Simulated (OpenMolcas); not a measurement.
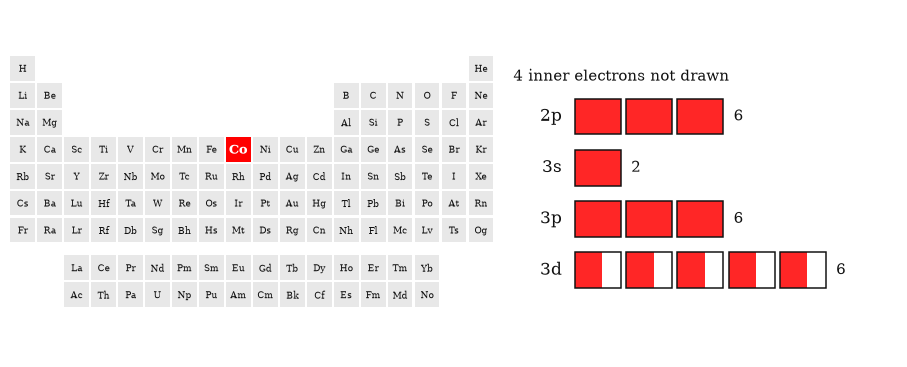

Left, the place of cobalt in the periodic table; right, the outer shells of the leading configuration of the lowest level: a box for each of the 2l + 1 orbitals, shaded by the share of the shell that is filled, with the electron count at the right.

# Multiconfigurational calculation: Co³⁺ (part 1 of 2)

Co³⁺, among 5 point charges of −2.5 e at 1.96 Å, square pyramid (C4v), axial distortion 0.89, whose field is part of the energies. Computed at this level: state-averaged CASSCF, active space 6 electrons in the shell 3d, basis ANO-RCC-VDZP, DKH2 scalar Hamiltonian, spin-orbit coupling by RASSI with atomic mean-field integrals (OpenMolcas).

The input:
```
&GATEWAY
Coord
1

Co 0.0 0.0 0.0
Basis=ANO-RCC-VDZP
Group=NoSym
NoMove
AngMom=0.0 0.0 0.0
AMFI
XField
5 Angstrom 0
1.960000 0.000000 0.000000 -2.500000
0.000000 1.960000 0.000000 -2.500000
-1.960000 0.000000 0.000000 -2.500000
0.000000 -1.960000 0.000000 -2.500000
0.000000 0.000000 1.744400 -2.500000
&SEWARD
&RASSCF
FileOrb=start.orb
Symmetry=1
Spin=5
nActEl=6 0 0
Inactive=9
Ras2=5
CIRoot=5 5 1
SDav=5
CIMx=300
Iter=120 100
PrWF=0.3
OrbListing=Nothing
MaxOrb=0
SupSym
1
10 10 11 12 13 14 23 24 25 26 27
>>> COPY $Project.JobIph JOB001
&RASSCF
FileOrb=start.orb
Symmetry=1
Spin=3
nActEl=6 0 0
Inactive=9
Ras2=5
CIRoot=45 45 1
SDav=45
CIMx=300
Iter=120 100
PrWF=0.3
OrbListing=Nothing
MaxOrb=0
SupSym
1
10 10 11 12 13 14 23 24 25 26 27
>>> COPY $Project.JobIph JOB002
&RASSCF
FileOrb=start.orb
Symmetry=1
Spin=1
nActEl=6 0 0
Inactive=9
Ras2=5
CIRoot=50 50 1
SDav=50
CIMx=300
Iter=120 100
PrWF=0.3
OrbListing=Nothing
MaxOrb=0
SupSym
1
10 10 11 12 13 14 23 24 25 26 27
>>> COPY $Project.JobIph JOB003
&RASSI
NrOfJobIphs=3 5 45 50
1 2 3 4 5
1 2 3 4 5 6 7 8 9 10 11 12 13 14 15 16 17 18 19 20 21 22 23 24 25 26 27
28 29 30 31 32 33 34 35 36 37 38 39 40 41 42 43 44 45
1 2 3 4 5 6 7 8 9 10 11 12 13 14 15 16 17 18 19 20 21 22 23 24 25 26 27
28 29 30 31 32 33 34 35 36 37 38 39 40 41 42 43 44 45 46 47 48 49 50
IphNames
JOB001
JOB002
JOB003
EJob
SpinOrbit
DIPRint=1.0
SOCoupling=1000.0
Subsets=2
Property=9
'ANGMOM' 1 'ANGMOM' 2 'ANGMOM' 3 'MLTPL  1' 1 'MLTPL  1' 2 'MLTPL  1' 3
'AMFI' 1 'AMFI' 2 'AMFI' 3
SOProperty=3
'ANGMOM' 1 'ANGMOM' 2 'ANGMOM' 3
```

The file start.orb holds starting orbitals from an earlier step. A driver script formed the levels outside the program, from RASSI's spin-orbit matrix and the active-space energies, averaged over the components of each term or state.

Hardware: 1 CPU thread, shared host.

Log (extracts):
```
--- SEWARD ---
Basis set label: CO.ANO-RCC...5S4P2D1F.

      Electronic valence basis set:
      ------------------
      Associated Effective Charge  27.000000 au
      Associated Actual Charge     27.000000 au
      Nuclear Model: Point charge

      Shell  nPrim  nBasis  Cartesian Spherical Contaminant
         s      21       5        X
         p      15       4        X
         d      10       2                 X
         f       6       1                 X
                  Relativistic Douglas-Kroll-Hess integrals:
                    - DKH order of Hamiltonian: 2
                    - DKH order of Properties : 0
                  Atomic mean-field integrals
--- RASSCF ---
Wave function specifications:
      -----------------------------

      Number of closed shell electrons          18
      Number of electrons in active shells       6
      Max number of holes in RAS1 space          0
      Max nr of electrons in RAS3 space          0
      Number of inactive orbitals                9
      Number of active orbitals                  5
      Number of secondary orbitals              20
      Spin quantum number                      2.0
      State symmetry                             1
Orbital specifications:
      -----------------------

      Symmetry species                           1
                                                 a
      Frozen orbitals                            0
      Inactive orbitals                          9
      Active orbitals                            5
      RAS1 orbitals                              0
      RAS2 orbitals                              5
      RAS3 orbitals                              0
      Secondary orbitals                        20
      Deleted orbitals                           0
      Number of basis functions                 34
      Number of CSFs                             5
      Number of root(s) required                 5
      Iter CI   SX   CI       RASSCF       Energy    max ROT     max BLB   max BLB  Level Ln srch  Step   QN
          iter iter root      energy       change     param      element    value   shift minimum  type update
 Nr of preliminary CI iterations:   1
      Total energies have been shifted. Add                -1000.00 au
        1   1    7    0  -399.89684046    0.00E+00  -1.84E-01*  14  27 1  5.33E-01*  0.00   0.00    SX    NO
        2   1    7    0  -400.16721178   -2.70E-01* -8.33E-02    9  22 1  3.56E-01*  0.00   0.00    SX    NO
        3   1    7    0  -400.19755296   -3.03E-02* -6.23E-02    8  21 1 -1.74E-01*  0.00   0.00    SX    NO
        4   1    7    0  -400.21271499   -1.52E-02*  4.37E-02    9  22 1  1.33E-01*  0.00   0.00    SX    NO
        5   1    7    0  -400.21837493   -5.66E-03* -1.73E-02    7  20 1 -9.40E-02*  0.00   0.57    LS   YES
        6   1    6    0  -400.22572771   -7.35E-03*  1.90E-03   11  24 1  5.53E-03*  0.00   1.08    QN   YES
        7   1    5    0  -400.22577709   -4.94E-05* -5.07E-05    9  22 1  6.68E-04*  0.00   0.99    QN   YES
        8   1    4    0  -400.22577724   -1.56E-07* -7.47E-06    9  22 1  8.31E-05   0.00   1.15    QN   YES
        9   1    2    0  -400.22577725   -2.84E-09  -2.13E-07    8  21 1 -5.26E-07   0.00   1.00    QN   YES
      Convergence after  9 iterations
       10   1    2    0  -400.22577725   -1.82E-12  -2.13E-07    7  20 1 -8.54E-08   0.00   1.00    QN   YES
      Natural orbitals and occupation numbers for root  1
      sym 1:   1.000000   2.000000   1.000000   1.000000   1.000000
      Natural orbitals and occupation numbers for root  2
      sym 1:   1.000000   1.000000   1.000000   2.000000   1.000000
      Natural orbitals and occupation numbers for root  3
      sym 1:   2.000000   1.000000   1.000000   1.000000   1.000000
::    RASSCF root number  1 Total energy:  -1400.23983069
::    RASSCF root number  2 Total energy:  -1400.23983069
::    RASSCF root number  3 Total energy:  -1400.22468249
::    RASSCF root number  4 Total energy:  -1400.22272739
::    RASSCF root number  5 Total energy:  -1400.20181497
--- RASSCF ---
Wave function specifications:
      -----------------------------

      Number of closed shell electrons          18
      Number of electrons in active shells       6
      Max number of holes in RAS1 space          0
      Max nr of electrons in RAS3 space          0
      Number of inactive orbitals                9
      Number of active orbitals                  5
      Number of secondary orbitals              20
      Spin quantum number                      1.0
      State symmetry                             1
Orbital specifications:
      -----------------------

      Symmetry species                           1
                                                 a
      Frozen orbitals                            0
      Inactive orbitals                          9
      Active orbitals                            5
      RAS1 orbitals                              0
      RAS2 orbitals                              5
      RAS3 orbitals                              0
      Secondary orbitals                        20
      Deleted orbitals                           0
      Number of basis functions                 34
      Number of CSFs                            45
      Number of root(s) required                45
      Iter CI   SX   CI       RASSCF       Energy    max ROT     max BLB   max BLB  Level Ln srch  Step   QN
          iter iter root      energy       change     param      element    value   shift minimum  type update
 Nr of preliminary CI iterations:   1
      Total energies have been shifted. Add                -1000.00 au
        1   1    3    0  -400.04680525    0.00E+00   1.07E-02   14  27 1 -2.19E-02*  0.00   0.00    SX    NO
        2   1    6    0  -400.04733618   -5.31E-04*  5.78E-03    8  20 1 -2.19E-02*  0.00   0.00    SX    NO
        3   1    6    0  -400.04746734   -1.31E-04*  4.67E-03    8  20 1  1.35E-02*  0.00   0.00    SX    NO
        4   1    6    0  -400.04753590   -6.86E-05*  3.46E-03    8  20 1 -1.06E-02*  0.00   0.00    SX    NO
        5   1    6    0  -400.04757530   -3.94E-05*  1.47E-03    9  21 1  7.87E-03*  0.00   0.57    LS   YES
        6   1    4    0  -400.04762574   -5.04E-05*  1.28E-05   10  23 1 -3.98E-05   0.00   1.01    QN   YES
        7   1    3    0  -400.04762574   -2.67E-09   5.03E-07    7  22 1 -3.17E-06   0.00   1.02    QN   YES
      Convergence after  7 iterations
        8   1    3    0  -400.04762574   -8.41E-12   5.03E-07    7  22 1 -5.31E-07   0.00   1.02    QN   YES
      Natural orbitals and occupation numbers for root  1
      sym 1:   1.728936   1.160913   1.047989   1.809248   0.252914
      Natural orbitals and occupation numbers for root  2
      sym 1:   1.809248   1.728936   1.047989   1.160913   0.252914
      Natural orbitals and occupation numbers for root  3
      sym 1:   1.067161   1.852531   0.195927   1.852531   1.031848
::    RASSCF root number  1 Total energy:  -1400.12961784
::    RASSCF root number  2 Total energy:  -1400.12961784
::    RASSCF root number  3 Total energy:  -1400.12645873
::    RASSCF root number  4 Total energy:  -1400.12259878
::    RASSCF root number  5 Total energy:  -1400.11908494
::    RASSCF root number  6 Total energy:  -1400.11908494
::    RASSCF root number  7 Total energy:  -1400.11489629
::    RASSCF root number  8 Total energy:  -1400.11489629
::    RASSCF root number  9 Total energy:  -1400.11381063
::    RASSCF root number 10 Total energy:  -1400.10962592
::    RASSCF root number 11 Total energy:  -1400.10478699
::    RASSCF root number 12 Total energy:  -1400.10033280
::    RASSCF root number 13 Total energy:  -1400.10033280
::    RASSCF root number 14 Total energy:  -1400.09689456
::    RASSCF root number 15 Total energy:  -1400.09616752
::    RASSCF root number 16 Total energy:  -1400.09280371
::    RASSCF root number 17 Total energy:  -1400.09280371
::    RASSCF root number 18 Total energy:  -1400.08989427
::    RASSCF root number 19 Total energy:  -1400.08978288
::    RASSCF root number 20 Total energy:  -1400.08978288
::    RASSCF root number 21 Total energy:  -1400.08240345
::    RASSCF root number 22 Total energy:  -1400.08214846
::    RASSCF root number 23 Total energy:  -1400.08214846
::    RASSCF root number 24 Total energy:  -1400.08022656
::    RASSCF root number 25 Total energy:  -1400.07745224
::    RASSCF root number 26 Total energy:  -1400.07084359
::    RASSCF root number 27 Total energy:  -1400.06830076
::    RASSCF root number 28 Total energy:  -1400.06600694
::    RASSCF root number 29 Total energy:  -1400.06151983
::    RASSCF root number 30 Total energy:  -1400.06151983
--- RASSCF ---
Wave function specifications:
      -----------------------------

      Number of closed shell electrons          18
      Number of electrons in active shells       6
      Max number of holes in RAS1 space          0
      Max nr of electrons in RAS3 space          0
      Number of inactive orbitals                9
      Number of active orbitals                  5
      Number of secondary orbitals              20
      Spin quantum number                      0.0
      State symmetry                             1
Orbital specifications:
      -----------------------

      Symmetry species                           1
                                                 a
      Frozen orbitals                            0
      Inactive orbitals                          9
      Active orbitals                            5
      RAS1 orbitals                              0
      RAS2 orbitals                              5
      RAS3 orbitals                              0
      Secondary orbitals                        20
      Deleted orbitals                           0
      Number of basis functions                 34
      Number of CSFs                            50
      Number of root(s) required                50
      Iter CI   SX   CI       RASSCF       Energy    max ROT     max BLB   max BLB  Level Ln srch  Step   QN
          iter iter root      energy       change     param      element    value   shift minimum  type update
 Nr of preliminary CI iterations:   1
      Total energies have been shifted. Add                -1000.00 au
        1   1    3    0  -399.95895951    0.00E+00  -5.15E-03   13  26 1 -9.73E-03*  0.00   0.00    SX    NO
        2   1    6    0  -399.95909135   -1.32E-04* -2.87E-03    8  20 1 -1.10E-02*  0.00   0.00    SX    NO
        3   1    6    0  -399.95912366   -3.23E-05* -2.32E-03    8  20 1  6.78E-03*  0.00   0.00    SX    NO
        4   1    6    0  -399.95914090   -1.72E-05* -1.72E-03    9  21 1 -5.32E-03*  0.00   0.00    SX    NO
        5   1    6    0  -399.95915077   -9.87E-06* -7.37E-04    9  21 1  3.98E-03*  0.00   0.57    LS   YES
        6   1    3    0  -399.95916368   -1.29E-05*  4.15E-06   13  26 1 -1.15E-05   0.00   1.00    QN   YES
        7   1    3    0  -399.95916368   -2.92E-10  -3.01E-07    7  22 1 -2.17E-06   0.00   1.08    QN   YES
      Convergence after  7 iterations
        8   1    3    0  -399.95916368   -5.91E-12  -3.01E-07    7  22 1 -2.04E-07   0.00   1.08    QN   YES
      Natural orbitals and occupation numbers for root  1
      sym 1:   1.906870   1.906870   0.173379   1.877125   0.135756
      Natural orbitals and occupation numbers for root  2
      sym 1:   1.935989   1.849538   1.004462   1.039975   0.170035
      Natural orbitals and occupation numbers for root  3
      sym 1:   1.039975   1.935989   1.004462   1.849538   0.170035
::    RASSCF root number  1 Total energy:  -1400.08504742
::    RASSCF root number  2 Total energy:  -1400.07382863
::    RASSCF root number  3 Total energy:  -1400.07382863
::    RASSCF root number  4 Total energy:  -1400.07322927
::    RASSCF root number  5 Total energy:  -1400.06273979
::    RASSCF root number  6 Total energy:  -1400.06273979
::    RASSCF root number  7 Total energy:  -1400.05825061
::    RASSCF root number  8 Total energy:  -1400.05803318
::    RASSCF root number  9 Total energy:  -1400.05317619
::    RASSCF root number 10 Total energy:  -1400.05101881
::    RASSCF root number 11 Total energy:  -1400.04786176
::    RASSCF root number 12 Total energy:  -1400.04638412
::    RASSCF root number 13 Total energy:  -1400.04638412
::    RASSCF root number 14 Total energy:  -1400.04531821
::    RASSCF root number 15 Total energy:  -1400.03904401
::    RASSCF root number 16 Total energy:  -1400.03904401
::    RASSCF root number 17 Total energy:  -1400.03791078
::    RASSCF root number 18 Total energy:  -1400.03230695
::    RASSCF root number 19 Total energy:  -1400.03206190
::    RASSCF root number 20 Total energy:  -1400.02831624
::    RASSCF root number 21 Total energy:  -1400.02610807
::    RASSCF root number 22 Total energy:  -1400.02610807
::    RASSCF root number 23 Total energy:  -1400.01315176
::    RASSCF root number 24 Total energy:  -1400.00772007
::    RASSCF root number 25 Total energy:  -1400.00091897
::    RASSCF root number 26 Total energy:  -1400.00091897
::    RASSCF root number 27 Total energy:  -1399.99380829
::    RASSCF root number 28 Total energy:  -1399.97756118
::    RASSCF root number 29 Total energy:  -1399.96894705
::    RASSCF root number 30 Total energy:  -1399.96894705
```

(Continued in part 2.) Outcome of the run: converged.

The OpenMolcas run behind this took 34 s on one thread (processor not recorded).
